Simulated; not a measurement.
# Single-point calculation, with input and output: Ga₄As₄

The run: single-point calculation of Ga₄As₄, multiplicity 3. Method and program: UKS PBE-D4/def2-SVP.

The geometry comes from this level: r2SCAN-D4/def2-SVP.

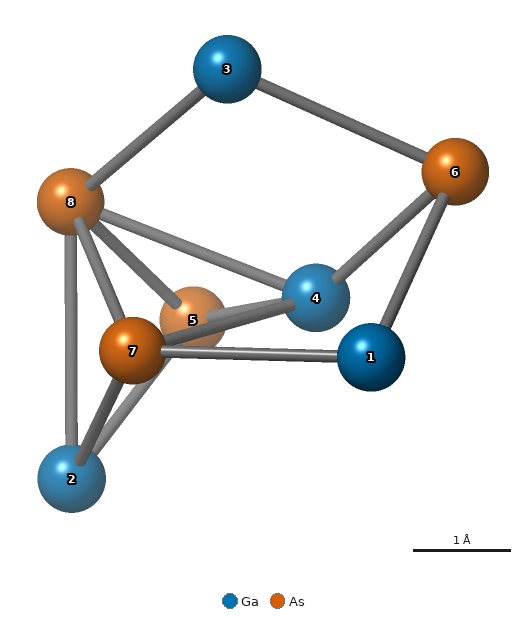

The input geometry (ball-and-stick view, seen at a tilt; atoms are numbered from 1 in the order of the input). Sticks mark near contacts.

### Input file
```yaml
crystal:
  periodic: [false, false, false]
  atoms:
    - {symbol: Ga, position_ang: [0.031408, 2.584361, 0.936900]}
    - {symbol: Ga, position_ang: [0.532620, -0.173102, -2.759602]}
    - {symbol: Ga, position_ang: [0.818803, -0.625686, 2.189899]}
    - {symbol: Ga, position_ang: [-1.089068, 0.076545, -0.038886]}
    - {symbol: As, position_ang: [-1.264295, -1.693645, -1.632766]}
    - {symbol: As, position_ang: [-1.344623, 0.827246, 2.191832]}
    - {symbol: As, position_ang: [1.389157, 0.749624, -0.503248]}
    - {symbol: As, position_ang: [0.925998, -1.745343, -0.384139]}
basis:
  gaussian: {orbitals: def2-SVP, initial_orbitals: start.molden}
magnetization: {spin_polarized: true, initial_magnetization: 2}
hamiltonian: {xc: pbe, dispersion: d4}
scf: {omitted_lower_state_checks: [starts]}
output: {orbitals: {seedname: orbitals}}
```

Command:
```bash
dft run in.yaml --threads 6 --pin off --events-out ev --progress --plain --max-ram 7833MiB
```

### The program's output
```
Functional definition: PBE
  name "PBE"
  cite "Perdew, Burke & Ernzerhof, Phys. Rev. Lett. 77, 3865 (1996) doi:10.1103/PhysRevLett.77.3865"
  parent pbe
  parameter kappa = 0.804
  parameter beta = 0.06672455060314922
  exchange = pbe_x(kappa = kappa, mu = beta*pi^2/3)
  correlation = pbe_c(beta = beta)
these checks for a lower state are left out or cut short: starts
2872 factors; their error is unknown
mean field evaluation 1: about -452757.8664 eV, gradient 9.2e0 eV
mean field evaluation 2: about -452758.1892 eV, gradient 4.0e-1 eV
mean field evaluation 4: about -452758.1996 eV, gradient 2.6e-1 eV
mean field evaluation 8: about -452758.0070 eV, gradient 3.1e-2 eV
mean field evaluation 16: about -452758.0074 eV, gradient 1.1e-4 eV
mean field -452758.00735760 eV, -16638.5498799920 hartree, gradient 2.2e-6 eV, S^2 2.007901; 0 other end points of the search recorded, 0 dependent functions left out
reference -452758.00739791 eV, -16638.5498814734 hartree; 129, 127 occupied and 127, 129 virtual orbitals, 2872 factors
Total energy: -452758.85846781 eV, -16638.5811577152 hartree
Checks for a lower state left out: starts
```

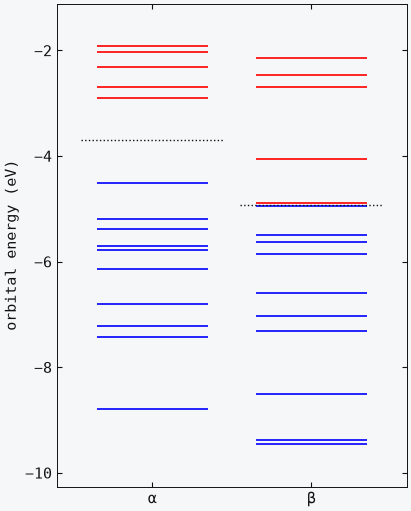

Orbital energies near the frontier for α and β spins; the dotted line parts filled from empty levels, and levels within 0.02 eV of each other stand side by side. α: highest filled −4.51 eV, lowest empty −2.90 eV, 1.61 eV apart; β: highest filled −4.95 eV, lowest empty −4.90 eV, 0.05 eV apart.

### Results in brief

```tsv
quantity	value
outcome	converged
total energy	−452758.8585 eV
mean-field energy	−452758.0074 eV
dispersion energy	−0.8511 eV
⟨S²⟩	2.008
SCF solution under orbital rotations	stable
HOMO (either spin)	−4.51 eV
LUMO (either spin)	−4.90 eV
hardware	6 threads of Intel Xeon, 31 GiB of memory available, shared host
wall time	9 s (CPU time 49 s)
peak memory	0.87 GiB
```
